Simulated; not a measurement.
# CH₇FOSi₂: one molecule under many settings, part 2 of 2

Gaussian basis; the settings change from run to run. Earlier steps stand in the parts before.

## 6. RPBE/aug-cc-pVTZ

Options: charge +1, multiplicity 2, atoms shaken by 0.08 Å, D3(BJ) with three-body dispersion, relativity set to scalar.

in.yaml reads:

```yaml
crystal:
  periodic: [false, false, false]
  atoms:
    - {symbol: C, position_ang: [-1.241828, 1.494263, 0.034512]}
    - {symbol: Si, position_ang: [0.369683, 0.755859, 0.632305]}
    - {symbol: Si, position_ang: [0.984882, -1.309279, -0.412276]}
    - {symbol: O, position_ang: [-0.520028, -2.205862, -0.130468]}
    - {symbol: F, position_ang: [1.089565, -1.111072, -1.824508]}
    - {symbol: H, position_ang: [-1.002275, 1.500209, -1.054279]}
    - {symbol: H, position_ang: [-1.321062, 2.326800, 0.352308]}
    - {symbol: H, position_ang: [-2.087294, 0.862902, 0.013146]}
    - {symbol: H, position_ang: [0.574504, 0.666507, 2.092151]}
    - {symbol: H, position_ang: [1.594632, 1.920723, 0.446226]}
    - {symbol: H, position_ang: [2.075424, -1.967834, 0.336704]}
    - {symbol: H, position_ang: [-0.394371, -3.123130, -0.266215]}
basis:
  gaussian: {orbitals: aug-cc-pVTZ}
total_charge: 1
magnetization: {spin_polarized: true, initial_magnetization: 1}
hamiltonian: {xc: {name: RPBE}, dispersion: d3bjatm, pseudopotentials: {relativity: scalar}}
output: {forces: true}
```

On the command line:

```sh
dft run in.yaml --threads 4 --pin off --events-out ev --progress --plain --max-ram 10444MiB
```

Output, cut to the lines that bear on the results:

```text
Functional definition: RPBE
  name "RPBE"
  cite "Hammer, Hansen & Nørskov, Phys. Rev. B 59, 7413 (1999) doi:10.1103/PhysRevB.59.7413"
  cite "Perdew, Burke & Ernzerhof, Phys. Rev. Lett. 77, 3865 (1996) doi:10.1103/PhysRevLett.77.3865"
[...]
1738 factors; their error is unknown
[...]
mean field -21695.71379317 eV, -797.3027760160 hartree, gradient 4.2e-6 eV, S^2 0.754057; 8 other end points of the search recorded, 0 dependent functions left out
[...]
reference -21695.71385329 eV, -797.3027782254 hartree; 29, 28 occupied and 370, 371 virtual orbitals, 1738 factors
Total energy: -21697.20508898 eV, -797.3575801261 hartree
Relativity: scalar
Atom 0 at    -1.241828     1.494263     0.034512 Å, force     2.481295   -11.437183    -6.213505 eV/Å
Atom 1 at     0.369683     0.755859     0.632305 Å, force     0.645086     2.732911     1.565754 eV/Å
Atom 2 at     0.984882    -1.309279    -0.412276 Å, force    -3.701422    -3.919373     8.518120 eV/Å
Atom 3 at    -0.520028    -2.205862    -0.130468 Å, force     2.056260     3.837347    -0.173252 eV/Å
Atom 4 at     1.089565    -1.111072    -1.824508 Å, force     1.254590     1.668566    -9.228087 eV/Å
Atom 5 at    -1.002275     1.500209    -1.054279 Å, force    -0.080459     0.531178     0.131352 eV/Å
Atom 6 at    -1.321062     2.326800     0.352308 Å, force    -1.205999    11.128992     4.676767 eV/Å
Atom 7 at    -2.087294     0.862902     0.013146 Å, force    -1.286702    -0.688489     0.710901 eV/Å
Atom 8 at     0.574504     0.666507     2.092151 Å, force    -0.229428    -0.476338     0.351103 eV/Å
Atom 9 at     1.594632     1.920723     0.446226 Å, force    -0.626158    -1.414070    -0.539288 eV/Å
Atom 10 at     2.075424    -1.967834     0.336704 Å, force     0.578284     0.242489     0.130082 eV/Å
Atom 11 at    -0.394371    -3.123130    -0.266215 Å, force     0.114653    -2.206031     0.070053 eV/Å
Dipole moment:     0.259658     0.142541     0.212058 e Å
```

Run time: 50 s. Hardware: 4 threads of Arm Neoverse N1, shared host; peak memory 1.3 GiB.

Largest force 13.250 eV/Å, ⟨S²⟩ 0.754.

## 7. CCSD/def2-mTZVPP

Options: coordinates scaled by 0.92, 1 DIIS vectors.

in.yaml reads:

```yaml
crystal:
  periodic: [false, false, false]
  atoms:
    - {symbol: C, position_ang: [-1.070699, 1.389020, -0.059496]}
    - {symbol: Si, position_ang: [0.402779, 0.751980, 0.570788]}
    - {symbol: Si, position_ang: [0.827475, -1.177829, -0.283217]}
    - {symbol: O, position_ang: [-0.406682, -2.020164, -0.074227]}
    - {symbol: F, position_ang: [1.085536, -1.030149, -1.731289]}
    - {symbol: H, position_ang: [-1.005581, 1.511601, -1.054419]}
    - {symbol: H, position_ang: [-1.281687, 2.279462, 0.355174]}
    - {symbol: H, position_ang: [-1.831622, 0.761275, 0.129832]}
    - {symbol: H, position_ang: [0.331815, 0.604491, 1.932096]}
    - {symbol: H, position_ang: [1.455805, 1.587204, 0.300184]}
    - {symbol: H, position_ang: [1.932060, -1.825539, 0.203997]}
    - {symbol: H, position_ang: [-0.368361, -2.881950, -0.258143]}
basis:
  gaussian: {orbitals: def2-mTZVPP}
hamiltonian: {xc: {name: HF}}
correlation: {method: ccsd, diis_vectors: 1}
```

Same command.

Output, cut to the lines that bear on the results:

```text
Functional definition: HF
  name "HF"
  cite "Fock, Z. Phys. 61, 126 (1930) doi:10.1007/BF01340294"
  parent pbe
[...]
1431 factors; integrals over basis functions are off by at most 1.4e-3 eV
[...]
mean field -21612.64076032 eV, -794.2498983676 hartree, gradient 9.8e-7 eV, S^2 0.000000; 0 other end points of the search recorded, 0 dependent functions left out
13 core orbitals not correlated: weight in the atoms' cores, before any rotation towards them, 1.000 or more for the frozen orbitals, at most 0.000 for the correlated occupied ones
reference -21612.64076032 eV, -794.2498983676 hartree; 16, 16 occupied and 127, 127 virtual orbitals, 1431 factors
second order -20.94167832 eV of doubles, -0.00000000 eV of singles
cycle   1  -21.63480255 eV  change   -6.9e-1 eV  update   9.8e-2
[...]
cycle  13  -22.24297301 eV  change   -2.7e-6 eV  update   1.4e-5
Total energy: -21634.88373333 eV, -795.0673125490 hartree
```

Run time: 22 s. Hardware: 4 threads of Arm Neoverse N1, shared host; peak memory 1.2 GiB.

T1 0.012.

## 8. PBE0-DH/aug-cc-pVTZ

Set apart from the defaults: high accuracy, the search for lower states set to light.

in.yaml reads:

```yaml
crystal:
  periodic: [false, false, false]
  atoms:
    - {symbol: C, position_ang: [-1.163803, 1.509804, -0.064669]}
    - {symbol: Si, position_ang: [0.437804, 0.817369, 0.620422]}
    - {symbol: Si, position_ang: [0.899429, -1.280249, -0.307844]}
    - {symbol: O, position_ang: [-0.442045, -2.195830, -0.080682]}
    - {symbol: F, position_ang: [1.179930, -1.119727, -1.881836]}
    - {symbol: H, position_ang: [-1.093022, 1.643044, -1.146108]}
    - {symbol: H, position_ang: [-1.393138, 2.477676, 0.386059]}
    - {symbol: H, position_ang: [-1.990893, 0.827472, 0.141122]}
    - {symbol: H, position_ang: [0.360669, 0.657055, 2.100105]}
    - {symbol: H, position_ang: [1.582397, 1.725221, 0.326287]}
    - {symbol: H, position_ang: [2.100066, -1.984281, 0.221736]}
    - {symbol: H, position_ang: [-0.400392, -3.132554, -0.280590]}
basis:
  gaussian: {orbitals: aug-cc-pVTZ}
hamiltonian: {xc: {name: PBE0-DH}}
accuracy: high
scf: {lower_state_search: light}
```

Same command.

Output, cut to the lines that bear on the results:

```text
Functional definition: PBE0-DH
  name "PBE0-DH"
  cite "Brémond & Adamo, J. Chem. Phys. 135, 024106 (2011) doi:10.1063/1.3604569"
  cite "Perdew, Burke & Ernzerhof, Phys. Rev. Lett. 77, 3865 (1996) doi:10.1103/PhysRevLett.77.3865"
[...]
6148 factors; integrals over basis functions are off by at most 3.7e-9 eV
[...]
mean field -21659.01761016 eV, -795.9542161641 hartree, gradient 8.9e-8 eV, S^2 0.000000; 0 other end points of the search recorded, 0 dependent functions left out
13 core orbitals not correlated: weight in the atoms' cores, before any rotation towards them, 1.000 or more for the frozen orbitals, at most 0.000 for the correlated occupied ones
reference -21659.01761470 eV, -795.9542163307 hartree; 16, 16 occupied and 370, 370 virtual orbitals, 6148 factors
second order -30.95388599 eV of doubles, -0.00000000 eV of singles
Total energy: -21662.88685045 eV, -796.0964081218 hartree
```

Run time: 1.9 min. Hardware: 4 threads of Arm Neoverse N1, shared host; peak memory 5.9 GiB.

## 9. wB97M-V/6-31++G**

Options: finite nuclei, the search for lower states set to light.

in.yaml: that of step 8 with these lines changed.

```diff
@@ -16,5 +16,4 @@
 basis:
-  gaussian: {orbitals: aug-cc-pVTZ}
-hamiltonian: {xc: {name: PBE0-DH}}
-accuracy: high
+  gaussian: {orbitals: "6-31++G**", nuclear_model: gaussian}
+hamiltonian: {xc: {name: wB97M-V}}
 scf: {lower_state_search: light}
```

The command is unchanged.

Output, cut to the lines that bear on the results:

```text
Functional definition: wB97M-V
  name "wB97M-V"
  cite "Mardirossian & Head-Gordon, J. Chem. Phys. 144, 214110 (2016) doi:10.1063/1.4952647"
  cite "Becke, J. Chem. Phys. 107, 8554 (1997) doi:10.1063/1.475007"
  cite "Vydrov & Van Voorhis, J. Chem. Phys. 133, 244103 (2010) doi:10.1063/1.3521275"
  # Of w^i u^j: cxij and so on, Table III.
[...]
  gx(w, u) = 1 - cx + cx01*u + cx10*w
  gss(w, u) = css00 + css04*u^4 + css10*w + css20*w^2 + css43*w^4*u^3
  gos(w, u) = cos00 + cos10*w + (cos20 + cos21*u)*w^2 + (cos60 + cos61*u)*w^6
[...]
      + integral(e_c_pw_mod_opposite_spin*gos(b97_w_opposite, b97_u_opposite)) + vv10(b, c)
1406 factors; their error is unknown
375 factors; integrals over basis functions are off by at most 1.6e-5 eV
[...]
mean field -21669.68540480 eV, -796.3462503862 hartree, gradient 5.6e-6 eV, S^2 0.000000; 0 other end points of the search recorded, 0 dependent functions left out
reference -21669.68551824 eV, -796.3462545550 hartree; 29, 29 occupied and 116, 116 virtual orbitals, 1406 factors
Total energy: -21669.68551824 eV, -796.3462545550 hartree
```

Run time: 12 s. Hardware: 4 threads of Arm Neoverse N1, shared host; peak memory 0.44 GiB.

## 10. BLYP/6-31G*

in.yaml: that of step 9 with these lines changed.

```diff
@@ -16,4 +16,4 @@
 basis:
-  gaussian: {orbitals: "6-31++G**", nuclear_model: gaussian}
-hamiltonian: {xc: {name: wB97M-V}}
-scf: {lower_state_search: light}
+  gaussian: {orbitals: "6-31G*"}
+hamiltonian: {xc: {name: BLYP}}
+output: {forces: true}
```

The command is unchanged.

Output, cut to the lines that bear on the results:

```text
Functional definition: BLYP
  name "BLYP"
  cite "Becke, Phys. Rev. A 38, 3098 (1988) doi:10.1103/PhysRevA.38.3098"
  cite "Lee, Yang & Parr, Phys. Rev. B 37, 785 (1988) doi:10.1103/PhysRevB.37.785"
[...]
1154 factors; their error is unknown
[...]
mean field -21670.09572497 eV, -796.3613293741 hartree, gradient 4.1e-5 eV, S^2 0.000000; 0 other end points of the search recorded, 0 dependent functions left out
[...]
reference -21670.09607644 eV, -796.3613422905 hartree; 29, 29 occupied and 68, 68 virtual orbitals, 1154 factors
Total energy: -21670.09607644 eV, -796.3613422905 hartree
Atom 0 at    -1.163803     1.509804    -0.064669 Å, force    -0.105326     0.092323    -0.011984 eV/Å
Atom 1 at     0.437804     0.817369     0.620422 Å, force     0.291360    -0.272438     0.095253 eV/Å
Atom 2 at     0.899429    -1.280249    -0.307844 Å, force     0.546146     0.407084     0.615734 eV/Å
Atom 3 at    -0.442045    -2.195830    -0.080682 Å, force    -1.031579     0.302757     0.433549 eV/Å
Atom 4 at     1.179930    -1.119727    -1.881836 Å, force     0.235636     0.134741    -1.116065 eV/Å
Atom 5 at    -1.093022     1.643044    -1.146108 Å, force    -0.012144     0.057956    -0.339423 eV/Å
Atom 6 at    -1.393138     2.477676     0.386059 Å, force    -0.110391     0.314229     0.119470 eV/Å
Atom 7 at    -1.990893     0.827472     0.141122 Å, force    -0.277328    -0.189130     0.047367 eV/Å
Atom 8 at     0.360669     0.657055     2.100105 Å, force    -0.003352     0.020348     0.217208 eV/Å
Atom 9 at     1.582397     1.725221     0.326287 Å, force     0.153427     0.142323    -0.018553 eV/Å
Atom 10 at     2.100066    -1.984281     0.221736 Å, force     0.245300    -0.102692     0.156959 eV/Å
Atom 11 at    -0.400392    -3.132554    -0.280590 Å, force     0.068251    -0.907501    -0.199516 eV/Å
Dipole moment:    -0.125407    -0.160372     0.090625 e Å
```

It took 1.8 s on 4 threads of Arm Neoverse N1, shared host.

Largest force 1.159 eV/Å, dipole 1.07 D.

## 11. All runs side by side

```csv
level,charge,multiplicity,geometry,functions,energy (eV),time
RPA/def2-TZVPP,1,2,relaxed,275,-21635.482,37 s
PBE0/x2c-TZVPPall,1,2,scaled,275,-21691.018,16 s
wB97/def2-SVP,0,3,relaxed,113,-21655.695,18 s
wPBEh/def2-mTZVP,0,1,shaken,127,-21662.352,3.6 s
RPBE/aug-cc-pVTZ,1,2,shaken,399,-21697.205,50 s
CCSD/def2-mTZVPP,0,1,scaled,156,-21634.884,22 s
PBE0-DH/aug-cc-pVTZ,0,1,relaxed,399,-21662.887,1.9 min
wB97M-V/6-31++G**,0,1,relaxed,145,-21669.686,12 s
BLYP/6-31G*,0,1,relaxed,97,-21670.096,1.8 s
```

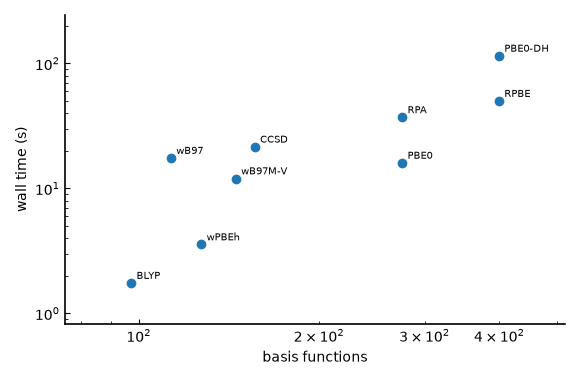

Wall time against the number of basis functions (shared host).

## 12. What came out

What follows sums up all 2 parts.

```
                                         quantity                         value
                                             runs                             9
                                         quickest            BLYP/6-31G*, 1.8 s
                                          slowest  PBE0-DH/aug-cc-pVTZ, 1.9 min
spread of total energies, same state and geometry                        7.2 eV
```

In words: PBE0-DH/aug-cc-pVTZ took 66 times as long as BLYP/6-31G*. The jobs differ in tasks and options as well as level. The totals spread over 7 eV; they can't be compared across methods or bases. At the PBE0-D4/def2-TZVP geometry and in the same state, runs without warnings or point charges leave forces up to 1.16 eV/Å (BLYP/6-31G*), against 8.6 eV/Å where the atoms were moved.
